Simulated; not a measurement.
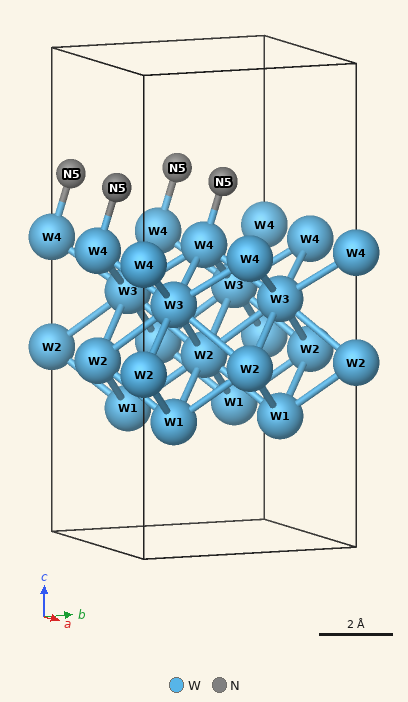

**Figure 1.** The input geometry (ball-and-stick view of the 2 × 2 repeat of the cell, with the vacuum cut short, seen slightly off an axis; atoms are numbered from 1 in the order of the input). An atom can appear more than once, as a periodic image. Near neighbours in the periodic cell (some may lie outside the picture): W has 4 W at 2.76 Å; W has 8 W at 2.65 to 2.80 Å; W has 1 N at 1.87 Å and 4 W at 2.65 Å; N has 1 W at 1.87 Å.

## Geometry relaxation, with input and output: W4N (part 1 of 2)

W4N (slab, 5 atoms in the cell), computed with DFT PBE, scalar-relativistic, plane waves, PAW, PAW set soft_1, no spin polarisation.

The structure derives from an entry of the Crystallography Open Database. The input holds or restrains some coordinates. Forces given for the steps count only the free coordinates. Figures and captions count atoms from 1; the log counts them from 0 in places.

**The program's output**
```
Engine: dft, x86_64-unknown-linux-gnu
Pseudopotentials: kind: paw
Pseudopotential: W, paw, valence charge 14, recommended cutoff 420 eV (normal), [file]
Pseudopotential: N, paw, valence charge 5, recommended cutoff 420 eV (normal), [file]
Functional definition: PBE
  parameter kappa = 0.804
  parameter beta = 0.06672455060314922
  exchange = pbe_x(kappa = kappa, mu = beta*pi^2/3)
  correlation = pbe_c(beta = beta)
Crystal: 5 atoms, lattice volume = 204.164 Å³
Basis set: ecut = 420 eV, 4027 PW (Γ), exchange–correlation on 48×48×270 points (8 copies of the dense FFT grid, shifted against one another)
Bands: 37, of which v1, the nominal top of the filled ones, is band 31 counted from 1 (30 counted from 0)
Symmetry: 2 space group operations
Space group: Cm (ITA 8), of the structure as read, at distance tolerance 5.9e-5 Å
k-points: 21 of 64 (time reversal used)
Non-local potential: W, projectors of the file, l = 0: 3, l = 1: 2, l = 2: 2, l = 3: 1
Non-local potential: N, projectors of the file, l = 0: 2, l = 1: 2, l = 2: 1
PAW form: soft (Blöchl's): semilocal exchange-correlation on the pseudo side does not see the compensation charge
PAW one-centre angular grid: W, 590 points (default); XC on 64 Gauss nodes
PAW one-centre angular grid: N, 110 points (default); XC on 64 Gauss nodes
Initial density: superposition of atomic densities (neutral atoms: chi_scale 0, normalization atom)
Initial wavefunctions: pseudopotential atomic-orbital guess
Functional: x = pbe(κ = 0.804, μ = 0.2195149727645171), c = pbe(β = 0.06672455060314922)
SCF iter   1: F=—  HF=-41925.368873 eV  |F-HF|=—  |Δ(HF+E_count)|=         —  Δρ=7.45e-2  dr2=7.69e1  ethr=3.10e-3  p=-0.000 e·Å  D=-1.01e-6 V/Å  ΔV_dip=0.00 eV  dr2_dipole=4.01e1  V_vac-E_F(+/−)=7.28/7.28 eV  ⟨swp⟩=8.0  Hψ=3673  notcnv=0
efield: sawtooth ramp at fractional position 0.8380 (placed from the atoms, in the widest stretch of the axis that holds none; the zero of the levels goes with the place), width 0.0400; the density the first Hamiltonian is built on has a dipole p = -0.000 e·Å; the dipole correction subtracts the counter field D = -1.01e-6 V/Å, which shifts the + side's vacuum level by +0.00 eV against the − side's; the planar-averaged density in the ramp window peaks in size at 1.3e-6 e/Å³
preconditioner: auto → LDOS  [metal: Δε(μ)=0.017 eV  Ē_g=5.577 eV  σ=0.100 eV  W_gap=0.09  n_scr=42 (ndim 8)  ℏωp=14.0 eV  f_vac=0.528  D(μ)=6.01/eV (n_scr^D=42)  β→1.0]
SCF iter   2: F=—  HF=-41922.603863 eV  |F-HF|=—  |Δ(HF+E_count)|=    2.77e0  Δρ=6.59e-2  dr2=3.78e1  ethr=3.10e-3  p=-0.325 e·Å  D=-2.88e-1 V/Å  ΔV_dip=5.81 eV  dr2_dipole=2.06e1  V_vac-E_F(+/−)=8.71/2.91 eV  ⟨swp⟩=4.0  Hψ=2048  notcnv=0  defer=29
SCF iter   3: F=—  HF=-41921.452592 eV  |F-HF|=—  |Δ(HF+E_count)|=    1.15e0  Δρ=1.51e-2  dr2=3.70e0  ethr=3.10e-3  p=-0.164 e·Å  D=-1.45e-1 V/Å  ΔV_dip=2.92 eV  dr2_dipole=2.27e0  V_vac-E_F(+/−)=7.97/5.05 eV  ⟨swp⟩=3.8  Hψ=1698  notcnv=0  defer=24
SCF iter   4: F=—  HF=-41921.277804 eV  |F-HF|=—  |Δ(HF+E_count)|=   1.75e-1  Δρ=7.18e-3  dr2=5.40e-1  ethr=3.10e-3  p=-0.202 e·Å  D=-1.79e-1 V/Å  ΔV_dip=3.62 eV  dr2_dipole=3.37e-1  V_vac-E_F(+/−)=8.08/4.47 eV  ⟨swp⟩=2.1  Hψ=1013  notcnv=0  defer=24
SCF iter   5: F=—  HF=-41921.255201 eV  |F-HF|=—  |Δ(HF+E_count)|=   2.26e-2  Δρ=1.35e-3  dr2=1.08e-2  ethr=8.85e-4  p=-0.224 e·Å  D=-1.98e-1 V/Å  ΔV_dip=3.99 eV  dr2_dipole=7.30e-3  V_vac-E_F(+/−)=8.21/4.22 eV  ⟨swp⟩=1.9  Hψ=1067  notcnv=0  defer=24
SCF iter   6: F=—  HF=-41921.255480 eV  |F-HF|=—  |Δ(HF+E_count)|=   2.79e-4  Δρ=4.75e-4  dr2=9.38e-4  ethr=1.77e-5  p=-0.231 e·Å  D=-2.04e-1 V/Å  ΔV_dip=4.12 eV  dr2_dipole=1.77e-4  V_vac-E_F(+/−)=8.25/4.13 eV  ⟨swp⟩=2.1  Hψ=1123  notcnv=0  defer=25
SCF iter   7: F=—  HF=-41921.255568 eV  |F-HF|=—  |Δ(HF+E_count)|=   8.80e-5  Δρ=2.03e-4  dr2=2.79e-4  ethr=1.54e-6  p=-0.232 e·Å  D=-2.06e-1 V/Å  ΔV_dip=4.15 eV  dr2_dipole=9.75e-5  V_vac-E_F(+/−)=8.26/4.11 eV  ⟨swp⟩=2.7  Hψ=1204  notcnv=0  defer=25
SCF iter   8: F=—  HF=-41921.255568 eV  |F-HF|=—  |Δ(HF+E_count)|=   5.72e-7  Δρ=8.95e-5  dr2=5.38e-5  ethr=4.58e-7  p=-0.234 e·Å  D=-2.08e-1 V/Å  ΔV_dip=4.18 eV  dr2_dipole=1.36e-5  V_vac-E_F(+/−)=8.27/4.08 eV  ⟨swp⟩=2.5  Hψ=1150  notcnv=0  defer=25
SCF iter   9: F=-41921.255570 eV  HF=-41921.255573 eV  |F-HF|=3.16e-6  |Δ(HF+E_count)|=   5.12e-6  Δρ=2.47e-5  dr2=5.64e-6  ethr=2.56e-8  p=-0.235 e·Å  D=-2.08e-1 V/Å  ΔV_dip=4.19 eV  dr2_dipole=6.07e-7  V_vac-E_F(+/−)=8.27/4.08 eV  ⟨swp⟩=14.8  Hψ=4045  notcnv=0
SCF 1 converged in 9 iterations: F = -41921.255570 eV  dr2 = 5.64e-6
  greatest PAW one-centre occupation: 0.999 electrons in one spin orbital (limit 2), on the W atom at site 2 (counted from 0), in its partial waves of l = 0
relax step   1: F+E_penalty+E_count = -41921.25556986 eV  Δ(F+E_penalty+E_count) = +0.000e0 eV  max|allowed force component| = 2.965e0 eV/Å  Δτ_max = 0.0000 Å  (9 SCF iters, dr2 threshold 1.56e-5 eV, accepted)
Initial density: handed on by an earlier stage of this run
Initial wavefunctions: those handed on with the density
iter 1 solved again at ethr=2.23e-3 eV; its pass at ethr=3.10e-3 eV (dr2=1.36e0 eV) is discarded
SCF iter   1: F=—  HF=-41921.496668 eV  |F-HF|=—  |Δ(HF+E_count)|=         —  Δρ=1.31e-2  dr2=1.38e0  ethr=2.23e-3  p=-0.235 e·Å  D=-2.08e-1 V/Å  ΔV_dip=4.19 eV  dr2_dipole=5.36e-1  V_vac-E_F(+/−)=8.31/4.12 eV  ⟨swp⟩=1.1  Hψ=2615  notcnv=0  defer=24
efield: sawtooth ramp at fractional position 0.8380 (handed on by an earlier solve), width 0.0400; the density the first Hamiltonian is built on has a dipole p = -0.235 e·Å; the dipole correction subtracts the counter field D = -2.08e-1 V/Å, which shifts the + side's vacuum level by +4.19 eV against the − side's; the planar-averaged density in the ramp window peaks in size at 7.5e-6 e/Å³
preconditioner: auto → LDOS  [metal: Δε(μ)=0.089 eV  Ē_g=4.933 eV  σ=0.100 eV  W_gap=0.41  n_scr=42 (ndim 8)  ℏωp=14.0 eV  f_vac=0.539  D(μ)=6.52/eV (n_scr^D=50)  β→1.0]
SCF iter   2: F=—  HF=-41921.452714 eV  |F-HF|=—  |Δ(HF+E_count)|=   4.40e-2  Δρ=3.48e-3  dr2=3.34e-2  ethr=2.23e-3  p=-0.227 e·Å  D=-2.01e-1 V/Å  ΔV_dip=4.05 eV  dr2_dipole=2.81e-3  V_vac-E_F(+/−)=8.17/4.12 eV  ⟨swp⟩=2.1  Hψ=898  notcnv=0  defer=24
SCF iter   3: F=—  HF=-41921.451619 eV  |F-HF|=—  |Δ(HF+E_count)|=   1.09e-3  Δρ=2.95e-3  dr2=4.74e-2  ethr=5.47e-5  p=-0.233 e·Å  D=-2.06e-1 V/Å  ΔV_dip=4.16 eV  dr2_dipole=7.26e-3  V_vac-E_F(+/−)=8.26/4.10 eV  ⟨swp⟩=3.0  Hψ=1653  notcnv=0  defer=27
SCF iter   4: F=—  HF=-41921.446933 eV  |F-HF|=—  |Δ(HF+E_count)|=   4.69e-3  Δρ=4.11e-4  dr2=6.95e-4  ethr=5.47e-5  p=-0.231 e·Å  D=-2.05e-1 V/Å  ΔV_dip=4.13 eV  dr2_dipole=5.56e-5  V_vac-E_F(+/−)=8.24/4.11 eV  ⟨swp⟩=2.0  Hψ=1046  notcnv=0  defer=27
SCF iter   5: F=—  HF=-41921.446956 eV  |F-HF|=—  |Δ(HF+E_count)|=   2.31e-5  Δρ=1.81e-4  dr2=7.62e-5  ethr=1.64e-7  p=-0.230 e·Å  D=-2.04e-1 V/Å  ΔV_dip=4.11 eV  dr2_dipole=1.95e-8  V_vac-E_F(+/−)=8.21/4.11 eV  ⟨swp⟩=11.3  Hψ=4593  notcnv=0
SCF iter   6: F=-41921.446953 eV  HF=-41921.446956 eV  |F-HF|=3.28e-6  |Δ(HF+E_count)|=   5.17e-7  Δρ=6.77e-5  dr2=1.13e-5  ethr=1.25e-7  p=-0.229 e·Å  D=-2.03e-1 V/Å  ΔV_dip=4.10 eV  dr2_dipole=9.48e-9  V_vac-E_F(+/−)=8.20/4.11 eV  ⟨swp⟩=7.5  Hψ=3314  notcnv=0
SCF 2 converged in 6 iterations: F = -41921.446953 eV  dr2 = 1.13e-5
relax step   2: F+E_penalty+E_count = -41921.44695307 eV  Δ(F+E_penalty+E_count) = -1.914e-1 eV  max|allowed force component| = 8.826e-1 eV/Å  Δτ_max = 0.0951 Å  (6 SCF iters, dr2 threshold 1.00e-4 eV, accepted)
SCF iter   1: F=—  HF=-41921.465550 eV  |F-HF|=—  |Δ(HF+E_count)|=         —  Δρ=4.65e-3  dr2=1.64e-1  ethr=3.02e-3  p=-0.229 e·Å  D=-2.03e-1 V/Å  ΔV_dip=4.10 eV  dr2_dipole=6.05e-2  V_vac-E_F(+/−)=8.22/4.12 eV  ⟨swp⟩=1.5  Hψ=1130  notcnv=0  defer=13
efield: sawtooth ramp at fractional position 0.8380 (handed on by an earlier solve), width 0.0400; the density the first Hamiltonian is built on has a dipole p = -0.229 e·Å; the dipole correction subtracts the counter field D = -2.03e-1 V/Å, which shifts the + side's vacuum level by +4.10 eV against the − side's; the planar-averaged density in the ramp window peaks in size at 6.5e-6 e/Å³
preconditioner: auto → LDOS  [metal: Δε(μ)=0.019 eV  Ē_g=4.928 eV  σ=0.100 eV  W_gap=0.11  n_scr=42 (ndim 8)  ℏωp=14.0 eV  f_vac=0.541  D(μ)=6.15/eV (n_scr^D=42)  β→1.0]
SCF iter   2: F=—  HF=-41921.459592 eV  |F-HF|=—  |Δ(HF+E_count)|=   5.96e-3  Δρ=1.38e-3  dr2=4.50e-3  ethr=2.69e-4  p=-0.225 e·Å  D=-1.99e-1 V/Å  ΔV_dip=4.01 eV  dr2_dipole=1.07e-3  V_vac-E_F(+/−)=8.14/4.12 eV  ⟨swp⟩=2.0  Hψ=1022  notcnv=0  defer=21
SCF iter   3: F=—  HF=-41921.460049 eV  |F-HF|=—  |Δ(HF+E_count)|=   4.57e-4  Δρ=1.02e-3  dr2=5.72e-3  ethr=7.38e-6  p=-0.227 e·Å  D=-2.01e-1 V/Å  ΔV_dip=4.06 eV  dr2_dipole=1.01e-3  V_vac-E_F(+/−)=8.17/4.12 eV  ⟨swp⟩=3.0  Hψ=1494  notcnv=0  defer=21
SCF iter   4: F=—  HF=-41921.459483 eV  |F-HF|=—  |Δ(HF+E_count)|=   5.66e-4  Δρ=1.76e-4  dr2=1.27e-4  ethr=7.38e-6  p=-0.227 e·Å  D=-2.01e-1 V/Å  ΔV_dip=4.04 eV  dr2_dipole=9.84e-6  V_vac-E_F(+/−)=8.16/4.12 eV  ⟨swp⟩=2.0  Hψ=1035  notcnv=0  defer=21
SCF iter   5: F=-41921.459485 eV  HF=-41921.459492 eV  |F-HF|=7.09e-6  |Δ(HF+E_count)|=   9.77e-6  Δρ=7.50e-5  dr2=1.45e-5  ethr=7.98e-8  p=-0.226 e·Å  D=-2.00e-1 V/Å  ΔV_dip=4.04 eV  dr2_dipole=1.41e-7  V_vac-E_F(+/−)=8.16/4.12 eV  ⟨swp⟩=11.0  Hψ=4078  notcnv=0
SCF 3 converged in 5 iterations: F = -41921.459485 eV  dr2 = 1.45e-5
relax step   3: F+E_penalty+E_count = -41921.45948538 eV  Δ(F+E_penalty+E_count) = -1.253e-2 eV  max|allowed force component| = 1.838e-1 eV/Å  Δτ_max = 0.0347 Å  (5 SCF iters, dr2 threshold 4.87e-5 eV, accepted)
SCF iter   1: F=—  HF=-41921.460064 eV  |F-HF|=—  |Δ(HF+E_count)|=         —  Δρ=7.34e-4  dr2=4.22e-3  ethr=7.21e-5  p=-0.226 e·Å  D=-2.00e-1 V/Å  ΔV_dip=4.04 eV  dr2_dipole=1.63e-3  V_vac-E_F(+/−)=8.15/4.12 eV  ⟨swp⟩=1.0  Hψ=1113  notcnv=0
efield: sawtooth ramp at fractional position 0.8380 (handed on by an earlier solve), width 0.0400; the density the first Hamiltonian is built on has a dipole p = -0.226 e·Å; the dipole correction subtracts the counter field D = -2.00e-1 V/Å, which shifts the + side's vacuum level by +4.04 eV against the − side's; the planar-averaged density in the ramp window peaks in size at 6.3e-6 e/Å³
preconditioner: auto → LDOS  [metal: Δε(μ)=0.014 eV  Ē_g=4.903 eV  σ=0.100 eV  W_gap=0.08  n_scr=42 (ndim 8)  ℏωp=14.0 eV  f_vac=0.541  D(μ)=6.09/eV (n_scr^D=42)  β→1.0]
SCF iter   2: F=—  HF=-41921.459915 eV  |F-HF|=—  |Δ(HF+E_count)|=   1.49e-4  Δρ=2.45e-4  dr2=1.27e-4  ethr=6.92e-6  p=-0.227 e·Å  D=-2.01e-1 V/Å  ΔV_dip=4.05 eV  dr2_dipole=1.75e-5  V_vac-E_F(+/−)=8.16/4.12 eV  ⟨swp⟩=2.0  Hψ=1011  notcnv=0
SCF iter   3: F=—  HF=-41921.460038 eV  |F-HF|=—  |Δ(HF+E_count)|=   1.23e-4  Δρ=1.74e-4  dr2=1.64e-4  ethr=2.08e-7  p=-0.226 e·Å  D=-2.01e-1 V/Å  ΔV_dip=4.04 eV  dr2_dipole=2.88e-5  V_vac-E_F(+/−)=8.16/4.12 eV  ⟨swp⟩=3.0  Hψ=1522  notcnv=0
SCF iter   4: F=—  HF=-41921.460022 eV  |F-HF|=—  |Δ(HF+E_count)|=   1.58e-5  Δρ=2.96e-5  dr2=4.48e-6  ethr=2.08e-7  p=-0.226 e·Å  D=-2.01e-1 V/Å  ΔV_dip=4.04 eV  dr2_dipole=7.10e-7  V_vac-E_F(+/−)=8.16/4.12 eV  ⟨swp⟩=2.0  Hψ=1036  notcnv=0
SCF iter   5: F=-41921.460023 eV  HF=-41921.460024 eV  |F-HF|=1.26e-7  |Δ(HF+E_count)|=   1.25e-6  Δρ=1.40e-5  dr2=5.80e-7  ethr=3.46e-9  p=-0.226 e·Å  D=-2.01e-1 V/Å  ΔV_dip=4.04 eV  dr2_dipole=3.99e-8  V_vac-E_F(+/−)=8.16/4.12 eV  ⟨swp⟩=9.9  Hψ=3439  notcnv=0
SCF 4 converged in 5 iterations: F = -41921.460023 eV  dr2 = 5.80e-7
relax step   4: F+E_penalty+E_count = -41921.46002339 eV  Δ(F+E_penalty+E_count) = -5.380e-4 eV  max|allowed force component| = 3.818e-4 eV/Å  Δτ_max = 0.0057 Å  (5 SCF iters, dr2 threshold 2.11e-6 eV, accepted)
iter 1 solved again at ethr=9.57e-10 eV; its pass at ethr=3.10e-3 eV (dr2=5.84e-7 eV) is discarded
SCF iter   1: F=—  HF=-41921.460033 eV  |F-HF|=—  |Δ(HF+E_count)|=         —  Δρ=1.40e-5  dr2=5.86e-7  ethr=9.57e-10  p=-0.226 e·Å  D=-2.01e-1 V/Å  ΔV_dip=4.04 eV  dr2_dipole=4.29e-8  V_vac-E_F(+/−)=8.16/4.12 eV  ⟨swp⟩=1.0  Hψ=2058  notcnv=0
efield: sawtooth ramp at fractional position 0.8380 (handed on by an earlier solve), width 0.0400; the density the first Hamiltonian is built on has a dipole p = -0.226 e·Å; the dipole correction subtracts the counter field D = -2.01e-1 V/Å, which shifts the + side's vacuum level by +4.04 eV against the − side's; the planar-averaged density in the ramp window peaks in size at 6.6e-6 e/Å³
preconditioner: auto → LDOS  [metal: Δε(μ)=0.015 eV  Ē_g=4.906 eV  σ=0.100 eV  W_gap=0.08  n_scr=42 (ndim 8)  ℏωp=14.0 eV  f_vac=0.541  D(μ)=6.09/eV (n_scr^D=42)  β→1.0]
SCF iter   2: F=—  HF=-41921.460024 eV  |F-HF|=—  |Δ(HF+E_count)|=   9.39e-6  Δρ=5.71e-6  dr2=1.29e-7  ethr=9.57e-10  p=-0.226 e·Å  D=-2.01e-1 V/Å  ΔV_dip=4.04 eV  dr2_dipole=1.86e-8  V_vac-E_F(+/−)=8.16/4.12 eV  ⟨swp⟩=2.0  Hψ=1112  notcnv=0
SCF iter   3: F=-41921.460024 eV  HF=-41921.460024 eV  |F-HF|=5.08e-9  |Δ(HF+E_count)|=   1.45e-7  Δρ=3.16e-6  dr2=3.31e-8  ethr=1.64e-10  p=-0.226 e·Å  D=-2.01e-1 V/Å  ΔV_dip=4.04 eV  dr2_dipole=5.17e-9  V_vac-E_F(+/−)=8.16/4.12 eV  ⟨swp⟩=5.9  Hψ=2891  notcnv=0
SCF 5 converged in 3 iterations: F = -41921.460024 eV  dr2 = 3.31e-8
relax step   5: F+E_penalty+E_count = -41921.46002384 eV  Δ(F+E_penalty+E_count) = -4.481e-7 eV  max|allowed force component| = 2.858e-4 eV/Å  Δτ_max = 0.0000 Å  (3 SCF iters, accepted)
```

Timing: a run of the PBE relaxation behind this (5 atoms in its input) took 59 s of wall time on one thread of Arm Neoverse V2, with a peak memory of 0.43 GiB. The command was `dft run input.yaml --threads 1 --pin off --max-ram 3072MiB --backend cpu --events-out ev --progress --plain --runs-dir out`. The host was shared, so the time is rough. The program was a development build.
